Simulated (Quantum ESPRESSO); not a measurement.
# Magnetic state of VO2 from several starts, part 2 of 3

Aim: find out which collinear order of VO2 costs least.

Quantum ESPRESSO 7.5; LDA with U = 2.56 eV on V d (ortho-atomic projectors); plane waves with GBRV 1.5 LDA potentials, no spin-orbit coupling.

So far, absolute magnetization (μB): step 2 (run 1 (ferro ++)) 2.86.

The database entry behind the starting cell differs from later determinations by our own check (a about 0.6 % short), so it need not match the best structure at ambient conditions.

## 3. Start 2: antiferro +−

Input file pw.in:

```
&CONTROL
  calculation = 'scf'
  prefix = 'pwscf'
  outdir = './tmp'
  pseudo_dir = './pseudo'
  disk_io = 'nowf'
  tprnfor = .true.
  tstress = .true.
/
&SYSTEM
  ibrav = 0
  nat = 6
  ntyp = 3
  ecutwfc = 40
  ecutrho = 280
  nbnd = 35
  occupations = 'smearing'
  smearing = 'fd'
  degauss = 0.00734986
  nspin = 2
  starting_magnetization(1) = 0.1538
  starting_magnetization(2) = -0.1538
  starting_magnetization(3) = 0
/
&ELECTRONS
  conv_thr = 1.2d-08
  electron_maxstep = 150
  mixing_beta = 0.3
/
ATOMIC_SPECIES
V1     50.9415 v_lda_v1.4.uspp.F.UPF
V2     50.9415 v_lda_v1.4.uspp.F.UPF
O      15.9990 o_lda_v1.2.uspp.F.UPF
CELL_PARAMETERS angstrom
   4.5300000000    0.0000000000    0.0000000000
   0.0000000000    4.5300000000    0.0000000000
   0.0000000000    0.0000000000    2.8690000000
ATOMIC_POSITIONS crystal
V1      0.0000000000    0.0000000000    0.0000000000
V2      0.5000000000    0.5000000000    0.5000000000
O       0.3050000000    0.3050000000    0.0000000000
O       0.1950000000    0.8050000000    0.5000000000
O       0.6950000000    0.6950000000    0.0000000000
O       0.8050000000    0.1950000000    0.5000000000
K_POINTS automatic
8 8 8 0 0 0
HUBBARD {ortho-atomic}
U V1-3d 2.5600
U V2-3d 2.5600
```

On the command line:

```console
$ OMP_NUM_THREADS=1 mpirun -n 2 pw.x -nk 2 -in pw.in > pw.out
```

What it wrote:

```text
[banner, memory and clock lines left out]
Program PWSCF v.7.5 starts

     Message from routine setup:
     using ibrav=0 with symmetry is DISCOURAGED, use correct ibrav instead

     bravais-lattice index     =            0
     lattice parameter (alat)  =       8.5605  a.u.
     unit-cell volume          =     397.3046 (a.u.)^3
     number of atoms/cell      =            6
     number of atomic types    =            3
     number of electrons       =        50.00
     number of Kohn-Sham states=           35
     kinetic-energy cutoff     =      40.0000  Ry
     charge density cutoff     =     280.0000  Ry
     scf convergence threshold =      1.2E-08
     mixing beta               =       0.3000
     number of iterations used =            8  plain     mixing
     Exchange-correlation= SLA  PZ   NOGX NOGC
                           (   1   1   0   0   0   0   0)
     Hubbard projectors: ortho-atomic
     Hubbard parameters of DFT+U (Dudarev formulation) in eV:
     U(V1-3d) =  2.5600
     U(V2-3d) =  2.5600

     Internal variables: lda_plus_u =T, lda_plus_u_kind = 0

     Internal variables: orbital_resolved =F, hub_pot_fix =F, apply_U = F

     celldm(1)=   8.560459  celldm(2)=   0.000000  celldm(3)=   0.000000
     celldm(4)=   0.000000  celldm(5)=   0.000000  celldm(6)=   0.000000

     crystal axes: (cart. coord. in units of alat)
               a(1) = (   1.000000   0.000000   0.000000 )
               a(2) = (   0.000000   1.000000   0.000000 )
               a(3) = (   0.000000   0.000000   0.633333 )

     reciprocal axes: (cart. coord. in units 2 pi/alat)
               b(1) = (  1.000000  0.000000  0.000000 )
               b(2) = (  0.000000  1.000000  0.000000 )
               b(3) = (  0.000000  0.000000  1.578947 )

     PseudoPot. # 1 for V  read from file:
     v_lda_v1.4.uspp.F.UPF
     Pseudo is Ultrasoft + core correction, Zval = 13.0

     PseudoPot. # 2 for V  read from file:
     v_lda_v1.4.uspp.F.UPF
     Pseudo is Ultrasoft + core correction, Zval = 13.0

     PseudoPot. # 3 for O  read from file:
     o_lda_v1.2.uspp.F.UPF
     Pseudo is Ultrasoft + core correction, Zval =  6.0

     atomic species   valence    mass     pseudopotential
     V1               13.00    50.94150     V ( 1.00)
     V2               13.00    50.94150     V ( 1.00)
     O                 6.00    15.99900     O ( 1.00)

     Starting magnetic structure
     atomic species   magnetization
     V1              0.154
     V2             -0.154
     O               0.000

      8 Sym. Ops., with inversion, found

   Cartesian axes

     site n.     atom                  positions (alat units)
         1        V1     tau(   1) = (   0.0000000   0.0000000   0.0000000  )
         2        V2     tau(   2) = (   0.5000000   0.5000000   0.3166667  )
         3        O      tau(   3) = (   0.3050000   0.3050000   0.0000000  )
         4        O      tau(   4) = (   0.1950000   0.8050000   0.3166667  )
         5        O      tau(   5) = (   0.6950000   0.6950000   0.0000000  )
         6        O      tau(   6) = (   0.8050000   0.1950000   0.3166667  )

     number of k points=   105  Fermi-Dirac smearing, width (Ry)=  0.0073

     Number of k-points >= 100: set verbosity='high' to print them.

     Dense  grid:    31373 G-vectors     FFT dimensions: (  45,  45,  30)

     Smooth grid:    13593 G-vectors     FFT dimensions: (  36,  36,  24)

     Check: negative core charge=   -0.000004
     Generating pointlists ...
     new r_m :   0.1732 (alat units)  1.4828 (a.u.) for type    1
     new r_m :   0.1732 (alat units)  1.4828 (a.u.) for type    2
     new r_m :   0.1732 (alat units)  1.4828 (a.u.) for type    3

     Initial potential from superposition of free atoms

     starting charge      49.9979, renormalised to      50.0000

     negative rho (up, down):  5.784E-04 4.207E-04

     STARTING HUBBARD OCCUPATIONS:

     =================== HUBBARD OCCUPATIONS ===================
     ------------------------ ATOM    1 ------------------------
     Tr[ns(  1)] (up, down, total) =   3.00000  0.00000  3.00000
     Atomic magnetic moment for atom   1 =   3.00000
     [... lines left out ...]
     ------------------------ ATOM    2 ------------------------
     Tr[ns(  2)] (up, down, total) =   0.00000  3.00000  3.00000
     Atomic magnetic moment for atom   2 =  -3.00000
     [... lines left out ...]
     Number of occupied Hubbard levels =    6.0000

     Atomic wfc used for Hubbard projectors are orthogonalized

     Starting wfcs are   36 randomized atomic wfcs

     Self-consistent Calculation

     iteration #  1     ecut=    40.00 Ry     beta= 0.30
     Davidson diagonalization with overlap
     ethr =  1.00E-02,  avg # of iterations =  3.7

     =================== HUBBARD OCCUPATIONS ===================
     ------------------------ ATOM    1 ------------------------
     Tr[ns(  1)] (up, down, total) =   1.65610  0.55075  2.20685
     Atomic magnetic moment for atom   1 =   1.10534
     [... lines left out ...]
     ------------------------ ATOM    2 ------------------------
     Tr[ns(  2)] (up, down, total) =   0.55076  1.65568  2.20643
     Atomic magnetic moment for atom   2 =  -1.10492
     [... lines left out ...]
     Number of occupied Hubbard levels =    4.4133

     negative rho (up, down):  6.175E-04 7.332E-04

     total energy              =    -418.74448020 Ry
     estimated scf accuracy    <       2.82808734 Ry

     total magnetization       =     0.00 Bohr mag/cell
     absolute magnetization    =     2.33 Bohr mag/cell

     iteration #  2     ecut=    40.00 Ry     beta= 0.30
     Davidson diagonalization with overlap
     ethr =  5.66E-03,  avg # of iterations =  2.0

     negative rho (up, down):  4.707E-04 7.975E-04

     total energy              =    -419.23809126 Ry
     estimated scf accuracy    <       0.77141659 Ry

     total magnetization       =    -0.00 Bohr mag/cell
     absolute magnetization    =     2.95 Bohr mag/cell

     [... further iterations left out ...]

     iteration # 46     ecut=    40.00 Ry     beta= 0.30
     Davidson diagonalization with overlap
     ethr =  8.34E-11,  avg # of iterations =  1.8

     negative rho (up, down):  1.403E-03 1.158E-03

     total energy              =    -419.39550145 Ry
     estimated scf accuracy    <       0.00000002 Ry

     total magnetization       =     0.00 Bohr mag/cell
     absolute magnetization    =     2.19 Bohr mag/cell

     iteration # 47     ecut=    40.00 Ry     beta= 0.30
     Davidson diagonalization with overlap
     ethr =  3.12E-11,  avg # of iterations =  1.2

     negative rho (up, down):  1.402E-03 1.158E-03

     Magnetic moment per site  (integrated on atomic sphere of radius R)
     atom   1 (R=0.173)  charge=  9.4480  magn=  0.7507
     atom   2 (R=0.173)  charge=  9.4480  magn= -0.7510
     atom   3 (R=0.173)  charge=  5.2754  magn=  0.0498
     atom   4 (R=0.173)  charge=  5.2754  magn= -0.0498
     atom   5 (R=0.173)  charge=  5.2754  magn=  0.0498
     atom   6 (R=0.173)  charge=  5.2754  magn= -0.0498

     End of self-consistent calculation

     =================== HUBBARD OCCUPATIONS ===================
     ------------------------ ATOM    1 ------------------------
     Tr[ns(  1)] (up, down, total) =   2.12079  1.13333  3.25412
     Atomic magnetic moment for atom   1 =   0.98746
     [... lines left out ...]
     ------------------------ ATOM    2 ------------------------
     Tr[ns(  2)] (up, down, total) =   1.13337  2.12072  3.25408
     Atomic magnetic moment for atom   2 =  -0.98735
     [... lines left out ...]
     Number of occupied Hubbard levels =    6.5082

     Number of k-points >= 100: set verbosity='high' to print the bands.

     the Fermi energy is    10.8180 ev

!    total energy              =    -419.39550146 Ry
     estimated scf accuracy    <          7.6E-09 Ry
     smearing contrib. (-TS)   =      -0.00941376 Ry
     internal energy E=F+TS    =    -419.38608771 Ry

     The total energy is F=E-TS. E is the sum of the following terms:
     one-electron contribution =    -160.01409592 Ry
     hartree contribution      =     104.22544406 Ry
     xc contribution           =     -67.34538588 Ry
     ewald contribution        =    -296.62280620 Ry
     Hubbard energy            =       0.37075624 Ry

     total magnetization       =     0.00 Bohr mag/cell
     absolute magnetization    =     2.19 Bohr mag/cell

     convergence has been achieved in  47 iterations

     negative rho (up, down):  1.402E-03 1.158E-03

     Forces acting on atoms (cartesian axes, Ry/au):

     atom    1 type  1   force =     0.00000000    0.00000000    0.00000000
     atom    2 type  2   force =     0.00000000    0.00000000    0.00000000
     atom    3 type  3   force =     0.00727438    0.00727438    0.00000000
     atom    4 type  3   force =    -0.00726481    0.00726481    0.00000000
     atom    5 type  3   force =    -0.00727438   -0.00727438   -0.00000000
     atom    6 type  3   force =     0.00726481   -0.00726481    0.00000000

     Total force =     0.020562     Total SCF correction =     0.000098

     Computing stress (Cartesian axis) and pressure

     negative rho (up, down):  1.402E-03 1.158E-03
          total   stress  (Ry/bohr**3)                   (kbar)     P=      -70.67
  -0.00033785   0.00000013   0.00000000          -49.70        0.02        0.00
   0.00000013  -0.00033785   0.00000000            0.02      -49.70        0.00
   0.00000000   0.00000000  -0.00076551            0.00        0.00     -112.61
```

Run time: 5.1 min. Hardware: 2 MPI ranks of Intel Xeon Platinum 8488C (Sapphire Rapids), shared host; peak memory 0.54 GiB; 10 min of CPU time.

Spin moment in the atom's sphere by atom:

```tsv
atom	spin moment in the atom's sphere (μB)
V1	0.751
V2	-0.751
O3	0.050
O4	-0.050
O5	0.050
O6	-0.050
```

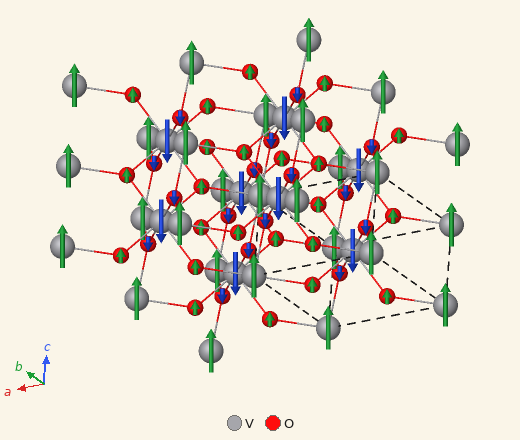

Spin moment in the atom's sphere as arrows, the longest 0.751 μB. Up and down stand for the sign. Arrows give size and sign along the axis of quantisation, drawn up and down the page. Each arrow also spans its atom, so small moments look longer than they are. The two directions have two colours. 2×2×2 cells are drawn. Some periodic images of atoms are drawn too.

Read from the output:

| Item | Value |
| --- | --- |
| smearing term TS | 0.1281 eV |
| pressure | -7.067 GPa |
| magnetization | 0 μB |
| absolute magnetization | 2.191 μB |
| final state | antiferromagnetic |

## 4. Run 3 (no spin polarisation)

Edit pw.in of step 3 so:

```diff
@@ -12,3 +12,3 @@
   nat = 6
-  ntyp = 3
+  ntyp = 2
   ecutwfc = 40
@@ -19,6 +19,2 @@
   degauss = 0.00734986
-  nspin = 2
-  starting_magnetization(1) = 0.1538
-  starting_magnetization(2) = -0.1538
-  starting_magnetization(3) = 0
 /
@@ -30,4 +26,3 @@
 ATOMIC_SPECIES
-V1     50.9415 v_lda_v1.4.uspp.F.UPF
-V2     50.9415 v_lda_v1.4.uspp.F.UPF
+V      50.9415 v_lda_v1.4.uspp.F.UPF
 O      15.9990 o_lda_v1.2.uspp.F.UPF
@@ -38,4 +33,4 @@
 ATOMIC_POSITIONS crystal
-V1      0.0000000000    0.0000000000    0.0000000000
-V2      0.5000000000    0.5000000000    0.5000000000
+V       0.0000000000    0.0000000000    0.0000000000
+V       0.5000000000    0.5000000000    0.5000000000
 O       0.3050000000    0.3050000000    0.0000000000
@@ -47,3 +42,2 @@
 HUBBARD {ortho-atomic}
-U V1-3d 2.5600
-U V2-3d 2.5600
+U V-3d 2.5600
```

What it wrote:

```text
     [... lines left out ...]
Program PWSCF v.7.5 starts
     [... lines left out ...]
     number of atoms/cell      =            6
     [... lines left out ...]
     number of electrons       =        50.00
     number of Kohn-Sham states=           35
     kinetic-energy cutoff     =      40.0000  Ry
     charge density cutoff     =     280.0000  Ry
     scf convergence threshold =      1.2E-08
     [... lines left out ...]
     16 Sym. Ops., with inversion, found ( 8 have fractional translation)
     [... lines left out ...]
     number of k points=    75  Fermi-Dirac smearing, width (Ry)=  0.0073
     [... lines left out ...]
     iteration # 14     ecut=    40.00 Ry     beta= 0.30
     [... lines left out ...]
     Tr[ns(  1)] =   3.28279
     [... lines left out ...]
     Tr[ns(  2)] =   3.28279
     [... lines left out ...]
     the Fermi energy is    11.1218 ev
!    total energy              =    -419.38023007 Ry
     estimated scf accuracy    <          1.7E-09 Ry
     smearing contrib. (-TS)   =      -0.01272916 Ry
     [... lines left out ...]
     convergence has been achieved in  14 iterations
     [... lines left out ...]
     Total force =     0.017286     Total SCF correction =     0.000039
     [... lines left out ...]
          total   stress  (Ry/bohr**3)                   (kbar)     P=     -103.54
     [... lines left out ...]
```

It took 44 s on 2 MPI ranks; peak memory 0.29 GiB.

Numbers from this step:

```yaml
smearing_term_ts: 0.1732 eV
pressure: -10.35 GPa
final_state: non-magnetic (no spin polarisation)
```

## 5. A faulty input

As a test, an input with a fault in it is run.

Edit pw.in of step 4 so:

```diff
@@ -15,3 +15,3 @@
   ecutrho = 280
-  nbnd = 35
+  nbnd = 37
   occupations = 'smearing'
@@ -19,6 +19,8 @@
   degauss = 0.00734986
-/
+  nspin = 2
+  starting_magnetization(1) = 0.1538
+  starting_magnetization(2) = 0
 &ELECTRONS
   conv_thr = 1.2d-08
-  electron_maxstep = 150
+  electron_maxstep = 75
   mixing_beta = 0.3
```

What it wrote:

```text
     [... lines left out ...]
Program PWSCF v.7.5 starts
     Error in routine  read_namelists (1):
      bad line in namelist &system: "&ELECTRONS" (error could be in the previous line)
 %%%%%%%%%%%%%%%%%%%%%%%%%%%%%%%%%%%%%%%%%%%%%%%%%%%%%%%%%%%%%%%%%%%%%%%%%%%%%%
     stopping ...
```

It took 0.65 s on 2 MPI ranks; peak memory 0.06 GiB.

The input was rejected at the start.

The program's message: “read_namelists (1): bad line in namelist &system: "&ELECTRONS" (error could be in the previous line)”

The fault put into the input: a namelist without its slash.

## 6. Energies of the orders

An order is kept where moments of 0.15 μB or more survive with the typed signs; meshes match where a doubled cell samples the same k points as the first cell.

Orders:

```tsv
start	final state	typed order kept	energy over the lowest (meV a seeded atom)	largest site moment (μB)	net moment (μB a cell of the first run)	mesh matched	CPU time (s)
ferro ++	ferromagnetic	yes	0	0.9137	2	yes	232
antiferro +-	antiferromagnetic	yes	134	0.751	0	yes	612.8
no spin polarisation	non-magnetic	-	237.9	0	0	yes	86.86
```

## 7. The lowest state again, with its states saved

Edit pw.in of step 5 so:

```diff
@@ -5,3 +5,3 @@
   pseudo_dir = './pseudo'
-  disk_io = 'nowf'
+  disk_io = 'low'
   tprnfor = .true.
@@ -11,2 +11,3 @@
   ibrav = 0
+  celldm(1) = 8
   nat = 6
@@ -15,3 +16,3 @@
   ecutrho = 280
-  nbnd = 37
+  nbnd = 41
   occupations = 'smearing'
@@ -22,5 +23,6 @@
   starting_magnetization(2) = 0
+/
 &ELECTRONS
   conv_thr = 1.2d-08
-  electron_maxstep = 75
+  electron_maxstep = 150
   mixing_beta = 0.3
@@ -30,6 +32,6 @@
 O      15.9990 o_lda_v1.2.uspp.F.UPF
-CELL_PARAMETERS angstrom
-   4.5300000000    0.0000000000    0.0000000000
-   0.0000000000    4.5300000000    0.0000000000
-   0.0000000000    0.0000000000    2.8690000000
+CELL_PARAMETERS alat
+   1.0700574180693    0.0000000000000    0.0000000000000
+   0.0000000000000    1.0700574180693    0.0000000000000
+   0.0000000000000    0.0000000000000    0.6777030314439
 ATOMIC_POSITIONS crystal
```

What it wrote:

```text
     [... lines left out ...]
Program PWSCF v.7.5 starts
     [... lines left out ...]
     number of atoms/cell      =            6
     [... lines left out ...]
     number of electrons       =        50.00
     number of Kohn-Sham states=           41
     kinetic-energy cutoff     =      40.0000  Ry
     charge density cutoff     =     280.0000  Ry
     scf convergence threshold =      1.2E-08
     [... lines left out ...]
     16 Sym. Ops., with inversion, found ( 8 have fractional translation)
     [... lines left out ...]
     number of k points=    75  Fermi-Dirac smearing, width (Ry)=  0.0073
     [... lines left out ...]
     iteration # 19     ecut=    40.00 Ry     beta= 0.30
     [... lines left out ...]
     Magnetic moment per site  (integrated on atomic sphere of radius R)
     atom   1 (R=0.185)  charge=  9.4500  magn=  0.9137
     atom   2 (R=0.185)  charge=  9.4500  magn=  0.9137
     atom   3 (R=0.185)  charge=  5.2759  magn= -0.0990
     atom   4 (R=0.185)  charge=  5.2759  magn= -0.0990
     atom   5 (R=0.185)  charge=  5.2759  magn= -0.0990
     atom   6 (R=0.185)  charge=  5.2759  magn= -0.0990
     [... lines left out ...]
     Tr[ns(  1)] (up, down, total) =   2.23954  1.00999  3.24953
     [... lines left out ...]
     Tr[ns(  2)] (up, down, total) =   2.23954  1.00999  3.24953
     [... lines left out ...]
     the Fermi energy is    10.6212 ev
!    total energy              =    -419.41520432 Ry
     estimated scf accuracy    <       0.00000001 Ry
     smearing contrib. (-TS)   =      -0.00903323 Ry
     [... lines left out ...]
     total magnetization       =     2.00 Bohr mag/cell
     absolute magnetization    =     2.86 Bohr mag/cell
     convergence has been achieved in  19 iterations
     [... lines left out ...]
     Total force =     0.038333     Total SCF correction =     0.000047
     [... lines left out ...]
          total   stress  (Ry/bohr**3)                   (kbar)     P=      -64.67
     [... lines left out ...]
```

Wall time 2 min (2 MPI ranks); peak memory 0.41 GiB.

Numbers from this step:

```
smearing term TS       : 0.1229 eV
pressure               : -6.467 GPa
magnetization          : 2 μB
absolute magnetization : 2.858 μB
final state            : ferromagnetic
largest moment         : 0.9137 μB
```

[end of part 2 of 3]

[Logs and program files are shortened in this print: banners, set-up blocks, solver, clock and traceback lines can be left out without a mark of their own.]

[Logs are printed without paths, hosts, clocks, repeated set-up lines and the standing remarks that a program may print on its own settings, such as how far it seeks lower states.]

[Hosts, paths, dates, database ids (printed as entryN), source tags and the programs' standing remarks are cut or masked in the printed files.]

[Where a cell is said to come from a database of computed structures, the database is the Materials Project.]
